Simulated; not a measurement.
# Run report: Hf2B2, single-point calculation

System: Hf2B2, multiplicity 5.
Method: UKS PBE0-D4/def2-TZVP.

The geometry comes from this level: r2SCAN-D4/def2-TZVP.

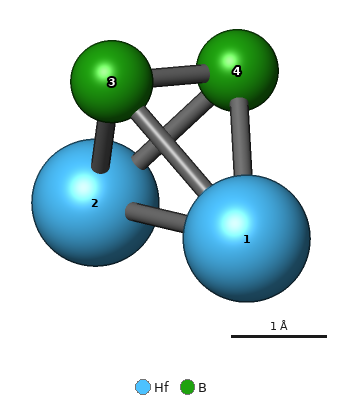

**Figure 1.** The input geometry (ball-and-stick view, seen at a tilt; atoms are numbered from 1 in the order of the input). Sticks mark near contacts.

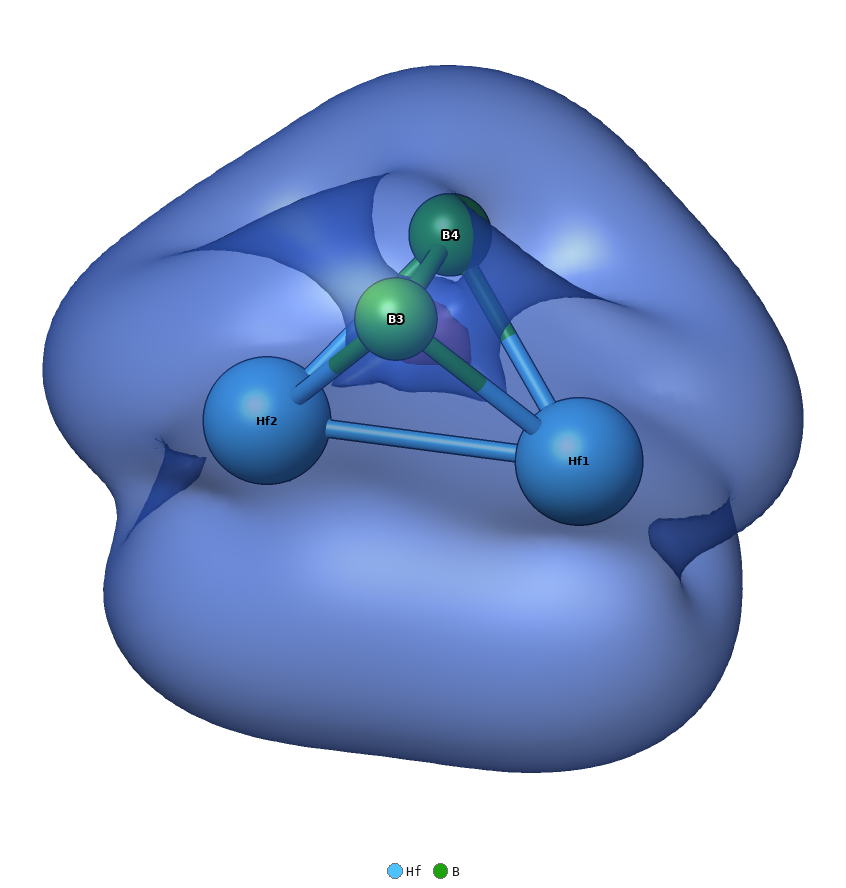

**Figure 2.** Isosurfaces of the spin density at +0.008 (blue) and −0.008 e/Å³ (red), seen at a tilt. The unpaired spin (4 electrons) lies mostly on Hf1 (about 1.6), Hf2 (about 1.6), B3 (about 0.4) and B4 (about 0.4), in electrons by Hirshfeld's partition.

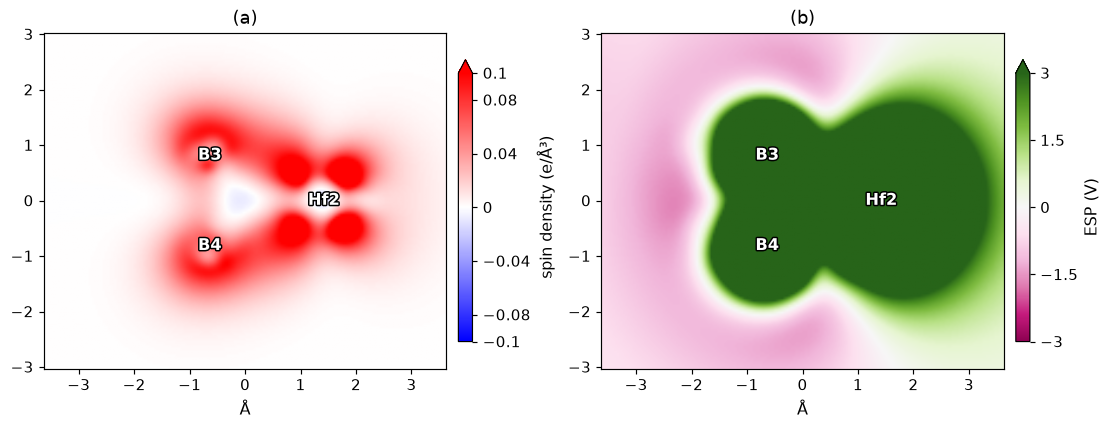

**Figure 3.** (a) spin density (α minus β); (b) molecular electrostatic potential on the plane of atoms Hf2, B4 and B3. The section cuts through Hf and B sites. The unpaired spin (4 electrons) lies mostly on Hf1 (about 1.6), Hf2 (about 1.6), B3 (about 0.4) and B4 (about 0.4), in electrons by Hirshfeld's partition.

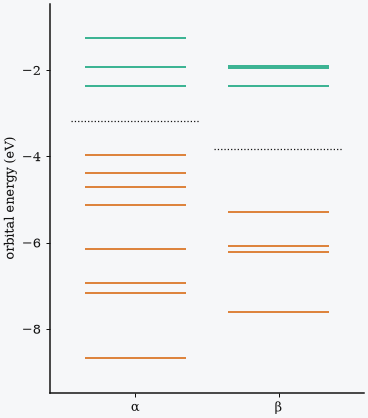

**Figure 4.** Orbital energies near the frontier for α and β spins; the dotted line parts filled from empty levels, and levels within 0.02 eV of each other stand side by side. α: highest filled −3.98 eV, lowest empty −2.36 eV, 1.62 eV apart; β: highest filled −5.29 eV, lowest empty −2.37 eV, 2.92 eV apart.

The input that produced these results follows, with the program's output.

**Input file**
```yaml
crystal:
  periodic: [false, false, false]
  atoms:
    - {symbol: Hf, position_ang: [0.485689, -0.891694, -1.188649]}
    - {symbol: Hf, position_ang: [-1.462401, -0.107793, 0.541898]}
    - {symbol: B, position_ang: [0.726019, -0.073718, 0.850673]}
    - {symbol: B, position_ang: [0.250693, 1.073195, -0.203932]}
basis:
  gaussian: {orbitals: def2-TZVP, initial_orbitals: start.molden}
magnetization: {spin_polarized: true, initial_magnetization: 4}
hamiltonian: {xc: pbe0, dispersion: d4}
scf: {omitted_lower_state_checks: [starts]}
output: {orbitals: {seedname: orbitals}}
```

Run as:
```bash
dft run in.yaml --threads 4 --pin off --events-out ev --progress --plain --max-ram 3916MiB
```

**Output**
```
Functional definition: PBE0
  name "PBE0"
  cite "Adamo & Barone, J. Chem. Phys. 110, 6158 (1999) doi:10.1063/1.478522"
  cite "Perdew, Burke & Ernzerhof, Phys. Rev. Lett. 77, 3865 (1996) doi:10.1103/PhysRevLett.77.3865"
  parent pbe
  parameter a = 0.25
  parameter kappa = 0.804
  parameter beta = 0.06672455060314922
  exchange = (1 - a)*pbe_x(kappa = kappa, mu = beta*pi^2/3) + a*exact_x
  correlation = pbe_c(beta = beta)
these checks for a lower state are left out or cut short: starts
1124 factors; their error is unknown
mean field evaluation 1: about -3954.8361 eV, gradient 4.7e1 eV
mean field evaluation 2: about -3955.8898 eV, gradient 1.2e0 eV
mean field evaluation 4: about -3955.9242 eV, gradient 9.2e-2 eV
mean field evaluation 8: about -3955.9242 eV, gradient 2.3e-5 eV
mean field -3955.92422734 eV, -145.3775339331 hartree, gradient 7.2e-6 eV, S^2 6.017675; 0 other end points of the search recorded, 0 dependent functions left out
reference -3955.92425363 eV, -145.3775348992 hartree; 19, 15 occupied and 123, 127 virtual orbitals, 1124 factors
Total energy: -3956.02369502 eV, -145.3811893028 hartree
Checks for a lower state left out: starts
```

**Results in brief**

```json
{"quantity": "outcome", "value": "converged"}
{"quantity": "total energy", "value": "−3956.0237 eV"}
{"quantity": "mean-field energy", "value": "−3955.9243 eV"}
{"quantity": "dispersion energy", "value": "−0.0994 eV"}
{"quantity": "⟨S²⟩", "value": "6.018"}
{"quantity": "SCF solution under orbital rotations", "value": "stable"}
{"quantity": "HOMO (either spin)", "value": "−3.98 eV"}
{"quantity": "LUMO (either spin)", "value": "−2.37 eV"}
{"quantity": "hardware", "value": "4 threads of Arm Neoverse V1, 23 GiB of memory available, shared host"}
{"quantity": "wall time", "value": "6.5 s (CPU time 25 s)"}
{"quantity": "peak memory", "value": "0.4 GiB"}
```
